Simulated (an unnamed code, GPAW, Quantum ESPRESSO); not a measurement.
# Bands by layer and vacuum level of monolayer T-NiS2

Wanted: the bands by layer, the work function or ionisation potential, and valence spectra of monolayer T-NiS2.

Main program and level: unnamed code, Quantum ESPRESSO 7.5 and GPAW 26.7.0; DFT, PBEsol, plane-wave PAW, default files, scalar-relativistic, in the first sound run; inputs show where later runs differ.

## (1) Set-up

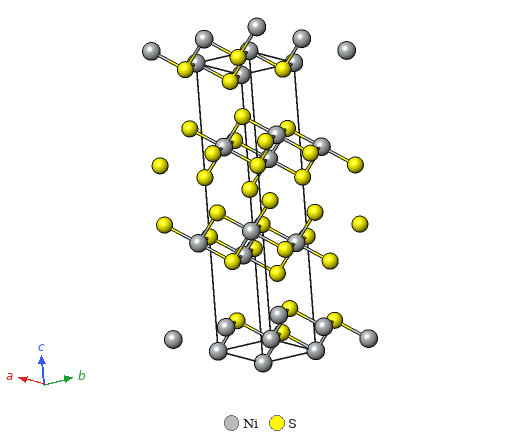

The cell as given, from a free direction (nickel light grey, sulfur yellow). 2×2×1 cells are drawn. This picture shows the conventional cell, with its axes. Bonds to atoms that aren't drawn are left out. Some periodic images of atoms are drawn too.

## (2) The crystal that the slab is cut from

The crystal itself, as given and without relaxation, is the reference for what the surface changes.

Input file input.yaml:

```yaml
crystal:
  lattice:
    - [1.6567356038, 0.9565167468, 6.1458196282]
    - [-1.6567356038, 0.9565167468, 6.1458196282]
    - [0.0, -1.9130334937, 6.1458196282]
  atoms:
    - { symbol: Ni, position: [0.0, 0.0, 0.0], spin: 1.0 }
    - { symbol: S, position: [0.3973376, 0.3973376, 0.3973376] }
    - { symbol: S, position: [0.6026624, 0.6026624, 0.6026624] }
magnetization:
  spin_polarized: true
kpoints:
  mp_grid: { grid: [8, 8, 8] }
scf:
  occupations: { method: fermi_dirac, width: 0.02 }
  n_extra_bands: 4
hamiltonian:
  xc: pbesol
  pseudopotentials: { kind: paw }
output:
  forces: true
  stress: true
```

The run is started by

```sh
$ dft run input.yaml --threads 4 --pin off --max-ram 12288MiB --backend cpu --events-out ev --progress --plain --runs-dir out
```

Numbers of over 12 decimals in the logs are rounded to 6 here.

Output:

```text
Warning: the band count 19 (scf.n_extra_bands) hosts the net moment |M| = 1.0000 μB (N_el = 30) but caps the reachable moment at 2·n_bands − N_el = 8.0000 μB, below the 20 bands that the automatic rule leaves for it — a moment growing past the seed, or the majority channel's smearing tail, pins there with fewer empty majority states than that count leaves; raise or omit scf.n_extra_bands unless the cap is intended
basis.fft_grid_basis auto: the FFT boxes are laid along the combinations [[1, 0, -1], [0, 1, -1], [0, 0, 1]] of the cell's own vectors, 3.313, 3.313 and 6.437 Å long. The dense box has 24×24×45 points. Along the cell's own vectors, as sized, it would have 45×45×45, 3.52 times as many. Of the 12 symmetry operations that the crystal satisfies within crystal.symmetry.tolerance (time reversal apart; of a slab, those that [...]
scf.n_extra_bands = 4 over 15 filled bands (N_el = 30.0): the run solves 19 bands
Engine: dft, aarch64-unknown-linux-gnu
Pseudopotentials: kind: paw
Pseudopotential: Ni, paw, valence charge 18, recommended cutoff 420 eV (normal), Ni.paw
Pseudopotential: S, paw, valence charge 6, recommended cutoff 420 eV (normal), S.paw
Functional definition: PBEsol
  exchange = pbesol_x
  correlation = pbesol_c
Crystal: 3 atoms, lattice volume = 58.436 Å³
Basis set: ecut = 420 eV, 1179 PW (Γ), FFT grids on a1−a3, a2−a3, a3, exchange–correlation on 48×48×90 points (8 copies of the dense FFT grid, shifted against one another)
Bands: 19, of which v1, the nominal top of the filled ones, is band 15 counted from 1 (14 counted from 0)
Symmetry: 12 space group operations
Space group: R-3m (ITA 166), of the structure as read, at distance tolerance 3.9e-5 Å
Magnetic group: BNS 166.97 (UNI 1327), of the structure as read, at distance tolerance 3.9e-5 Å
k-points: 65 of 512
Non-local potential: Ni, projectors of the file, l = 0: 3, l = 1: 2, l = 2: 3, l = 3: 1
Non-local potential: S, projectors of the file, l = 0: 2, l = 1: 2, l = 2: 2
PAW form: soft (Blöchl's): semilocal exchange-correlation on the pseudo side does not see the compensation charge
PAW frozen core: Ni, regenerated for the run's functional, and the local potential with it (the file was generated under x = pbe(κ = 0.804, μ = 0.219515), c = pbe(β = 0.066725))
PAW frozen core: S, regenerated for the run's functional, and the local potential with it (the file was generated under x = pbe(κ = 0.804, μ = 0.219515), c = pbe(β = 0.066725))
PAW one-centre angular grid: Ni, 590 points (default); XC on 64 Gauss nodes
PAW one-centre angular grid: S, 110 points (default); XC on 64 Gauss nodes
Initial density: superposition of atomic densities (chi_scale 0.1, normalization cell, long waves kept (reshape's long-wave potential 0.06 eV rms))
Starting moments: Σ|m| = 1 μB on 1 of 3 sites
Initial wavefunctions: pseudopotential atomic-orbital guess
Functional: x = pbesol(κ = 0.804, μ = 0.123457), c = pbesol(β = 0.046)
SCF iter   1: F=—  HF=-7574.942172 eV  |F-HF|=—  |Δ(HF+E_count)|=         —  Δρ=7.24e-2 (↑7.24e-2 ↓5.40e-2)  dr2=1.10e0  dr2_m=1.72e0  M=0.000 μB ∫|m|=0.148 μB  β_m=0.30  ethr=3.10e-3  ⟨swp⟩=6.1  Hψ=12969  notcnv=0
Mixer restart at iter 1: flushing history
preconditioner: auto → none  [insulator: Δε(μ)=0.488 eV  Ē_g=8.845 eV  σ=0.020 eV  W_gap=1.00  n_scr=16 (ndim 8)  ℏωp=22.8 eV  f_vac=0.146  D(μ)=0.00/eV (n_scr^D=0)  ε∞_Penn≈7.6]
SCF iter   2: F=—  HF=-7574.845041 eV  |F-HF|=—  |Δ(HF+E_count)|=   9.71e-2  Δρ=4.76e-2 (↑4.07e-2 ↓4.76e-2)  dr2=3.68e-1  dr2_m=8.88e-1  M=0.000 μB ∫|m|=0.121 μB  β_m=0.55  ethr=3.10e-3  ⟨swp⟩=2.4  Hψ=4191  notcnv=0
SCF iter   3: F=—  HF=-7576.195385 eV  |F-HF|=—  |Δ(HF+E_count)|=    1.35e0  Δρ=5.28e-2 (↑5.28e-2 ↓3.09e-2)  dr2=2.79e0  dr2_m=6.78e-2  M=0.000 μB ∫|m|=0.052 μB  β_m=0.42  ethr=1.23e-3  ⟨swp⟩=4.7  Hψ=6433  notcnv=0
SCF iter   4: F=—  HF=-7575.585668 eV  |F-HF|=—  |Δ(HF+E_count)|=   6.10e-1  Δρ=2.19e-2 (↑9.00e-3 ↓2.19e-2)  dr2=4.85e-1  dr2_m=2.30e-2  M=-0.000 μB ∫|m|=0.035 μB  β_m=0.35  ethr=1.23e-3  ⟨swp⟩=3.0  Hψ=6476  notcnv=0
SCF iter   5: F=—  HF=-7575.613163 eV  |F-HF|=—  |Δ(HF+E_count)|=   2.75e-2  Δρ=7.05e-3 (↑2.72e-3 ↓7.05e-3)  dr2=4.11e-2  dr2_m=2.76e-3  M=-0.000 μB ∫|m|=0.020 μB  β_m=0.67  ethr=1.23e-3  ⟨swp⟩=2.0  Hψ=4054  notcnv=0
SCF iter   6: F=—  HF=-7575.625167 eV  |F-HF|=—  |Δ(HF+E_count)|=   1.20e-2  Δρ=1.18e-3 (↑8.18e-4 ↓1.18e-3)  dr2=1.45e-3  dr2_m=2.02e-5  M=-0.000 μB ∫|m|=0.003 μB  β_m=0.59  ethr=1.37e-4  ⟨swp⟩=2.3  Hψ=3903  notcnv=0
SCF iter   7: F=—  HF=-7575.624966 eV  |F-HF|=—  |Δ(HF+E_count)|=   2.00e-4  Δρ=1.61e-4 (↑1.61e-4 ↓1.02e-4)  dr2=2.43e-5  dr2_m=2.13e-6  M=-0.000 μB ∫|m|=0.001 μB  β_m=0.77  ethr=4.84e-6  ⟨swp⟩=2.2  Hψ=4361  notcnv=0
SCF iter   8: F=—  HF=-7575.624961 eV  |F-HF|=—  |Δ(HF+E_count)|=   4.92e-6  Δρ=7.88e-5 (↑7.88e-5 ↓2.93e-5)  dr2=5.53e-6  dr2_m=4.83e-7  M=-0.000 μB ∫|m|=0.000 μB  β_m=0.79  ethr=8.10e-8  ⟨swp⟩=2.3  Hψ=3715  notcnv=0
SCF iter   9: F=—  HF=-7575.624961 eV  |F-HF|=—  |Δ(HF+E_count)|=   3.89e-7  Δρ=2.17e-5 (↑2.17e-5 ↓1.15e-5)  dr2=5.25e-7  dr2_m=1.92e-8  M=-0.000 μB ∫|m|=0.000 μB  β_m=0.83  ethr=1.84e-8  ⟨swp⟩=2.0  Hψ=3410  notcnv=0
SCF iter  10: F=—  HF=-7575.624961 eV  |F-HF|=—  |Δ(HF+E_count)|=   1.42e-7  Δρ=7.76e-6 (↑7.76e-6 ↓6.12e-6)  dr2=9.19e-8  dr2_m=5.92e-10  M=-0.000 μB ∫|m|=0.000 μB  β_m=0.91  ethr=1.75e-9  ⟨swp⟩=2.2  Hψ=3164  notcnv=0
SCF iter  11: F=—  HF=-7575.624961 eV  |F-HF|=—  |Δ(HF+E_count)|=   1.65e-8  Δρ=1.20e-6 (↑9.51e-7 ↓1.20e-6)  dr2=2.21e-9  dr2_m=1.08e-11  M=-0.000 μB ∫|m|=0.000 μB  β_m=0.82  ethr=3.06e-10  ⟨swp⟩=2.1  Hψ=3467  notcnv=0
SCF iter  12: F=-7575.624961 eV  HF=-7575.624961 eV  |F-HF|=1.05e-10  |Δ(HF+E_count)|=  2.18e-11  Δρ=2.54e-7 (↑2.25e-7 ↓2.54e-7)  dr2=1.05e-10  dr2_m=1.27e-12  M=-0.000 μB ∫|m|=0.000 μB  ethr=7.36e-12  ⟨swp⟩=1.3  Hψ=6700  notcnv=0
SCF 1 converged in 12 iterations: F = -7575.624961 eV  dr2 = 1.05e-10
  greatest PAW one-centre occupation: 1.000 electrons in one spin orbital (limit 2), on the Ni atom at site 0 (counted from 0), in its partial waves of l = 1
WARN: the starting moments were not kept: the SCF closed with an absolute magnetisation of 1.2e-6 μB, where they sum to 1 μB in size (1 site). That is at most 0.1 of that sum. Measured as dr2_m measures the in/out step, that magnetisation stands 3.4e-13 eV from none, at or under the dr2_threshold of 1.0e-7 eV: it is no larger than a step whose dr2_m would equal this threshold. The system may hold no moment; this SCF  [...]
SCF converged after 12 iterations
Magnetization: -0.0000 μB (15.0000 up, 15.0000 down)
Absolute magnetization: 0.0000 μB (∫|ρ↑−ρ↓|, with the PAW one-centre terms)
Spin contamination: 0.0000 ħ² per cell (⟨S²⟩ above its minimum at these occupations)
Per-site moments (μB) at R_I (Å): [(1.750983081566002e-7, 0.927187), (-2.1982070994988094e-8, 0.927187), (-2.198207112100303e-8, 0.927187)]
Free energy (F): -7575.624961 eV
Harris-Foulkes:  -7575.624961 eV  (|F-HF|=1.05e-10)
Internal energy: -7575.624948 eV  (E = F + TS)
E sigma→0 (E₀):  -7575.624954 eV
Entropy (-TS):   -0.000014 eV (-0.005 meV/atom)
Fermi energy:    6.680960 eV
--- Per-component energies (eV) ---
  E_band       = -505.055562
  E_kinetic    = 493.850164
  E_local      = -6799.046999  (includes V_loc(G=0)·N_el)
  E_nonlocal   = 688.924452
  E_hartree    = 2959.831260
  E_xc         = -276.284327
  E_vxc        = -283.495277  (∫ρ·V_xc dr)
  E_paw        = -2758.591347  (= ΣΔE_a)
  E_vpaw       = -524.949933  (= ΣTr[D̂ρ^β])
  E_aug_tail   = 0.000509  (compensation charges beyond the density's cutoff)
  E_ewald      = -1884.629846
  E_core_change = 0.321187  (= ΣΔE_core)
  E_smearing   = -0.000014  (= −TS)
  E_closure    = 0.000000  (closes the sum)
  Σ components = -7575.624961   (vs F -7575.624961, Δ=0.00e0)
--- Forces (eV/Å), atoms counted from 1 ---
  atom   1  Ni     0.00000000     0.00000000    -0.00000000
  atom   2  S     -0.00000000     0.00000000    -0.36010151
  atom   3  S      0.00000000    -0.00000000     0.36010151
  max |Σ_I F_I| component: 2.93e-30 eV/Å
--- Stress (GPa, compression-positive) ---
       -1.963936      -0.000000      -0.000000
       -0.000000      -1.963936       0.000000
       -0.000000       0.000000      -2.539893
  P = ⅓ Tr σ = -2.1559 GPa (-21.559 kbar)
```

It took 3.2 s on 4 threads of Arm Neoverse V1, shared host; peak memory 0.45 GiB; 12 s of CPU time.

The column dr2 measures how far the density is from self-consistency, as an energy; F and HF (Harris–Foulkes) agree once it is small.

Numbers from this step:

```
free energy         : -7575.6250 eV
Fermi energy        : 6.681 eV
gap by band count   : 0.2745 eV
symmetry operations : 12
pressure            : -2.156 GPa
```

The starting moments died away, so the state found is non-magnetic.

## (3) Relaxing the atoms

System of this step: NiS2. The cell holds 3 atoms: 2 S and 1 Ni. Cell: a = 3.313 Å, b = 3.313 Å, c = 17.360 Å, α = 90.0°, β = 90.0°, γ = 120.0°. It derives from NiS2. How the cell was made: sheets cut from a layered crystal; 1 sheet. Regions: L1, 1 atom (1 S); L2, 1 atom (1 Ni); L3, 1 atom (1 S). Vacuum lies along c.

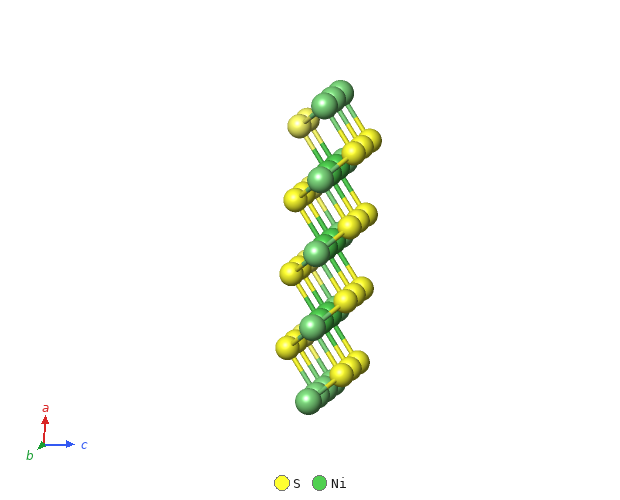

The cell of this step (sulfur yellow, nickel green). 3×2×1 cells are drawn. Some periodic images of atoms are drawn too.

Levels and vacuum steps follow bond lengths, so the atoms are relaxed first. A dispersion term is on.

Input file input.yaml:

```yaml
crystal:
  lattice:
    - [3.313471208, 0.0, 0.0]
    - [-1.656735604, 2.86955024, 0.0]
    - [0.0, 0.0, 17.3601520702]
  atoms:
    - { symbol: S, position: [0.0, 0.0, 0.567976135] }
    - { symbol: Ni, position: [0.666666667, 0.333333333, 0.5], spin: 1.0 }
    - { symbol: S, position: [0.333333333, 0.666666667, 0.432023865] }
magnetization:
  spin_polarized: true
kpoints:
  mp_grid: { grid: [6, 6, 1] }
scf:
  occupations: { method: fermi_dirac, width: 0.02 }
  n_extra_bands: 8
hamiltonian:
  xc: pbesol
  pseudopotentials: { kind: paw }
  dispersion: d3bj
output:
  forces: true
  write_potential: true
  volumetric_format: []
relax:
  f_tol: 0.03
  max_steps: 45
  cell: { fix: [c, alpha, beta] }
```

Output:

```text
[...]
Crystal: 3 atoms, lattice volume = 165.063 Å³
Basis set: ecut = 420 eV, 3311 PW (Γ), exchange–correlation on 48×48×240 points (8 copies of the dense FFT grid, shifted against one another)
Bands: 23, of which v1, the nominal top of the filled ones, is band 15 counted from 1 (14 counted from 0)
Symmetry: 12 space group operations
[...]
k-points: 7 of 36
[...]
Starting moments: Σ|m| = 1 μB on 1 of 3 sites
[...]
SCF iter   1: F=—  HF=-7575.267836 eV  |F-HF|=—  |Δ(HF+E_count)|=         —  Δρ=3.84e-2 (↑3.84e-2 ↓2.09e-2)  dr2=1.42e0  dr2_m=6.95e-1  M=0.000 μB ∫|m|=0.748 μB  β_m=0.30  ethr=3.10e-3  ⟨swp⟩=10.1  Hψ=2101  notcnv=0  defer=2
[...]
SCF iter  14: F=-7576.104978 eV  HF=-7576.104978 eV  |F-HF|=9.19e-11  |Δ(HF+E_count)|=  1.67e-10  Δρ=1.47e-7 (↑1.23e-7 ↓1.47e-7)  dr2=1.06e-10  dr2_m=1.18e-12  M=0.000 μB ∫|m|=0.000 μB  ethr=1.00e-12  ⟨swp⟩=5.6  Hψ=1753  notcnv=0
[...]
SCF 1 converged in 14 iterations: F = -7576.104978 eV  dr2 = 1.06e-10
[...]
relax step   1: F+E_penalty+E_count = -7576.10497769 eV  Δ(F+E_penalty+E_count) = +0.000e0 eV  max|allowed force component| = 4.066e-1 eV/Å  Δτ_max = 0.0000 Å  P = -1.129 GPa  Ω = 165.063 Å³  fix = [c, alpha, beta]  reactions: c -0.937 GPa  (14 SCF iters, dr2 threshold 1.00e-7 eV, accepted)
Crystal: 3 atoms, lattice volume = 163.484 Å³
Basis set: ecut = 420 eV, 3275 PW (Γ), exchange–correlation on 48×48×240 points (8 copies of the dense FFT grid, shifted against one another)
[...]
Starting moments: Σ|m| = 1 μB on 1 of 3 sites; this step starts from the density that it was given
[...]
iter 1 solved again at ethr=2.11e-5 eV; its pass at ethr=3.10e-3 eV (dr2=6.33e-3 eV) is discarded
[...]
SCF iter   9: F=-7576.121318 eV  HF=-7576.121318 eV  |F-HF|=9.75e-8  |Δ(HF+E_count)|=   2.71e-8  Δρ=4.32e-6 (↑4.32e-6 ↓4.27e-6)  dr2=1.03e-7  dr2_m=7.65e-12  M=0.000 μB ∫|m|=0.000 μB  ethr=9.08e-12  ⟨swp⟩=6.4  Hψ=1936  notcnv=0
the starting moments were not kept: the SCF closed with an absolute magnetisation of 3.3e-6 μB, where they sum to 1 μB in size (1 site). That is at most 0.1 of that sum. Measured as dr2_m measures the in/out step, that magnetisation stands 3.0e-12 eV from none, at or under the dr2_threshold of 3.0e-7 eV: it is no larger than a step whose dr2_m would equal this threshold.
SCF 2 converged in 9 iterations: F = -7576.121318 eV  dr2 = 1.03e-7
relax step   2: F+E_penalty+E_count = -7576.12131771 eV  Δ(F+E_penalty+E_count) = -1.634e-2 eV  max|allowed force component| = 1.554e-1 eV/Å  Δτ_max = 0.0133 Å  P = -0.481 GPa  Ω = 163.484 Å³  energy of the carried Pulay correction = +6.692e-5 eV  fix = [c, alpha, beta]  reactions: c -0.362 GPa  (9 SCF iters, dr2 threshold 3.00e-7 eV, accepted)
Crystal: 3 atoms, lattice volume = 161.961 Å³
Basis set: ecut = 420 eV, 3227 PW (Γ), exchange–correlation on 48×48×240 points (8 copies of the dense FFT grid, shifted against one another)
[...]
SCF iter   9: F=-7576.124683 eV  HF=-7576.124683 eV  |F-HF|=9.60e-10  |Δ(HF+E_count)|=   1.08e-7  Δρ=4.79e-7 (↑4.79e-7 ↓3.88e-7)  dr2=1.01e-9  dr2_m=9.31e-12  M=0.000 μB ∫|m|=0.000 μB  ethr=1.03e-10  ⟨swp⟩=7.3  Hψ=2105  notcnv=0
[...]
SCF 3 converged in 9 iterations: F = -7576.124683 eV  dr2 = 1.01e-9
relax step   3: F+E_penalty+E_count = -7576.12468276 eV  Δ(F+E_penalty+E_count) = -3.365e-3 eV  max|allowed force component| = 1.184e-2 eV/Å  Δτ_max = 0.0057 Å  P = +0.026 GPa  Ω = 161.961 Å³  energy of the carried Pulay correction = +1.321e-4 eV  fix = [c, alpha, beta]  reactions: c +0.021 GPa  (9 SCF iters, dr2 threshold 3.00e-7 eV, accepted)
[...]
SCF iter   1: F=—  HF=-7576.124578 eV  |F-HF|=—  |Δ(HF+E_count)|=         —  Δρ=8.05e-6 (↑8.05e-6 ↓7.98e-6)  dr2=1.89e-7  dr2_m=1.20e-11  M=0.000 μB ∫|m|=0.000 μB  β_m=0.65  ethr=9.17e-7  ⟨swp⟩=3.8  Hψ=3097  notcnv=0
eigensolver tolerance schedule: the retry pair's looser diagonalisation over-reported the residual by 1457.93 of it (diagonalisation noise at 0.76 of the residual, at the tolerance the schedule requests for it); recorded, not acted on — ethr = c·dr2/N_el stays at c = 1.0e-1
[...]
SCF iter   2: F=—  HF=-7576.124542 eV  |F-HF|=—  |Δ(HF+E_count)|=   3.56e-5  Δρ=1.13e-5 (↑1.12e-5 ↓1.13e-5)  dr2=6.73e-7  dr2_m=4.17e-12  M=0.000 μB ∫|m|=0.000 μB  β_m=0.30  ethr=6.29e-10  ⟨swp⟩=3.4  Hψ=706  notcnv=0
[...]
SCF iter   8: F=-7576.124542 eV  HF=-7576.124542 eV  |F-HF|=2.46e-11  |Δ(HF+E_count)|=  3.91e-11  Δρ=5.35e-8 (↑5.35e-8 ↓5.22e-8)  dr2=2.25e-11  dr2_m=6.42e-15  M=-0.000 μB ∫|m|=0.000 μB  ethr=1.00e-12  ⟨swp⟩=7.6  Hψ=1835  notcnv=0
[...]
SCF 4 converged in 8 iterations: F = -7576.124542 eV  dr2 = 2.25e-11
relax step   4: F+E_penalty+E_count = -7576.12454237 eV  Δ(F+E_penalty+E_count) = +1.404e-4 eV  max|allowed force component| = 1.198e-2 eV/Å  Δτ_max = 0.0000 Å  P = +0.026 GPa  Ω = 161.961 Å³  fix = [c, alpha, beta]  reactions: c +0.021 GPa  stress off target by 2.87e-2 GPa on what of the cell is left free  SCF on the basis re-selected at this cell (its energy is not comparable with the rows above)  (8 SCF iters)
basis re-selected at this cell: Δ(F+E_penalty+E_count) = +1.404e-4 eV, ΔP = +0.000 GPa vs the last step (what re-selecting the basis moved, of the pressure what is left beyond the Pulay correction that the steps carried, after the strain that the cell walked since its last selection, with what the two solves' SCF thresholds leave and, on support functions, any second-order correction that the steps lacked; it is no m [...]
WARN: The input density's exchange-correlation potential varies sharply where the density is thin. Do not read a vacuum level from v_tot or v_xc, or from such a field of the output density. On a cell that repeats whose density bears no net charge and no dipole along the vacuum's axis use v_es (v_loc + v_h of the components); under efield.dipole_correction with no amplitude use v_es + v_field, which holds any external [...]
SCF converged after 8 iterations
Magnetization: -0.0000 μB (15.0000 up, 15.0000 down)
Absolute magnetization: 0.0000 μB (∫|ρ↑−ρ↓|, with the PAW one-centre terms)
[...]
Per-site moments (μB) at R_I (Å): [(-4.55713226836057e-9, 0.916722), (1.1366611889630367e-8, 0.916722), (-4.557132406168523e-9, 0.916722)]
Free energy (F): -7576.124542 eV
[...]
Internal energy: -7576.124542 eV  (E = F + TS)
E sigma→0 (E₀):  -7576.124542 eV
Fermi energy:    -0.919559 eV
[...]
--- Forces (eV/Å), atoms counted from 1 ---
  atom   1  S     -0.00000000     0.00000000     0.01197768
  atom   2  Ni     0.00000000    -0.00000000     0.00000000
  atom   3  S      0.00000000     0.00000000    -0.01197768
  max |Σ_I F_I| component: 6.73e-29 eV/Å
--- Stress (GPa, compression-positive) ---
        0.028657       0.000000       0.000000
        0.000000       0.028657       0.000000
        0.000000       0.000000       0.020854
  P = ⅓ Tr σ = 0.0261 GPa (0.261 kbar)
--- Band table (eV; the first three rows and the last of 14) ---
  k-point 0 ↑: bands = [... 11 lower, -2.7641, -2.1785, -1.2784, -1.2784, 0.6605, 0.6605, 3.8728, 4.0528, ... 4 higher]
  k-point 1 ↑: bands = [... 11 lower, -3.1672, -2.1380, -1.7234, -1.6604, -0.5108, 0.4864, 4.3819, 4.5567, ... 4 higher]
  k-point 2 ↑: bands = [... 11 lower, -3.5637, -3.1173, -2.6668, -2.3982, -0.3435, 0.4221, 4.2623, 5.4083, ... 4 higher]
  k-point 6 ↓: bands = [... 11 lower, -4.5033, -3.7290, -2.8361, -2.8361, -0.4973, -0.4973, 5.6138, 7.3324, ... 4 higher]
--- Relaxed structure (3 steps of the walk, 3 accepted, 1 SCFs on fresh bases) ---
  F+E_penalty+E_count = -7576.12454237 eV   max|allowed force component| = 1.198e-2 eV/Å   (the final SCF, on the basis selected at the relaxed cell)
  cell:  # Å, volume = 161.9607 Å³
    - [3.282183, 0, 0]
    - [-1.641091, 2.842454, 0]
    - [0, 0, 17.3601520702]
  atoms:
    - { symbol: S, position: [-7.373868735572454e-19, 0, 0.566878] }
    - { symbol: Ni, position: [0.666667, 0.333333, 0.500000] }
    - { symbol: S, position: [0.333333, 0.666667, 0.433122] }
```

The job ended after 5.2 s (4 threads; peak memory 0.45 GiB).

The steps of the relaxation:

```csv
step,energy less that of the first step (eV),largest force component (eV/Å),pressure (GPa),volume (Å³)
1,0.0000,0.4066,-1.13,165.06
2,-0.0163,0.1554,-0.48,163.48
3,-0.0197,0.0118,0.03,161.96
4*,-0.0196,0.0120,0.03,161.96
```

Relaxation steps marked * repeat the geometry before them on a plane-wave basis chosen anew for their cell, so energy and pressure can jump there.

The run keeps the 12 symmetry operations that it works with, so distortions that break them were not tested.

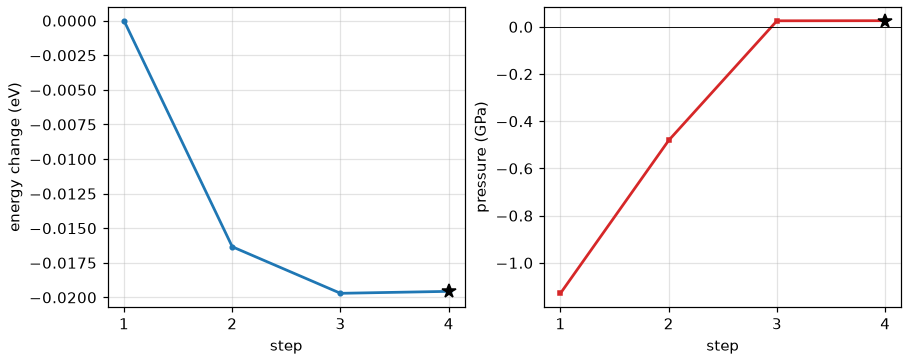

Energy and pressure along the relaxation. Stars mark steps on a basis chosen anew.

```csv
cell as run,before,after,change
a (Å),3.313,3.282,-0.9 %
b (Å),3.313,3.282,-0.9 %
```

The atoms that moved most (Å, along periodic axes as changes of fractional coordinates times the final cell, across vacuum about the mean position):

```csv
atom,dx,dy,dz,length
S1,0.000,0.000,-0.019,0.019
S3,0.000,0.000,0.019,0.019
```

The relaxed structure:

```cif
data_structure
_symmetry_space_group_name_H-M 'P 1'
_symmetry_Int_Tables_number 1
_cell_length_a 3.2822
_cell_length_b 3.2822
_cell_length_c 17.3602
_cell_angle_alpha 90.000
_cell_angle_beta 90.000
_cell_angle_gamma 120.000
_cell_volume 161.96
loop_
_atom_site_label
_atom_site_type_symbol
_atom_site_fract_x
_atom_site_fract_y
_atom_site_fract_z
_atom_site_occupancy
S1 S 0.00000 0.00000 0.56688 1
Ni2 Ni 0.66667 0.33333 0.50000 1
S3 S 0.33333 0.66667 0.43312 1
```

A gap read on the k-mesh alone can miss the band edges.

This step gave:

| Property | Result |
| --- | --- |
| free energy | -7576.1245 eV |
| Fermi energy | -0.9196 eV |
| pressure | 0.02606 GPa |
| gap on the k-mesh | 0.7630 eV |
| ionisation potential, upper face | 5.698 eV |
| upper vacuum level less the lowest empty level (Kohn–Sham affinity) | 4.935 eV |
| ionisation potential, lower face | 5.698 eV |

The relaxation ends with a largest force component of 0.012 eV/Å. No moment survives the cycle: this start ends non-magnetic.

[end of part 1 of 7]

[Logs are printed without paths, hosts, clocks, repeated set-up lines and the standing remarks that a program may print on its own settings, such as how far it seeks lower states.]

[Hosts, paths, dates, database ids (printed as entryN), source tags and the programs' standing remarks are cut or masked in the printed files.]

[Maps of the electrostatic potential energy from the unnamed code leave out the sawtooth potential of an applied field or a dipole correction, so their vacuum need not be flat; work functions include it.]
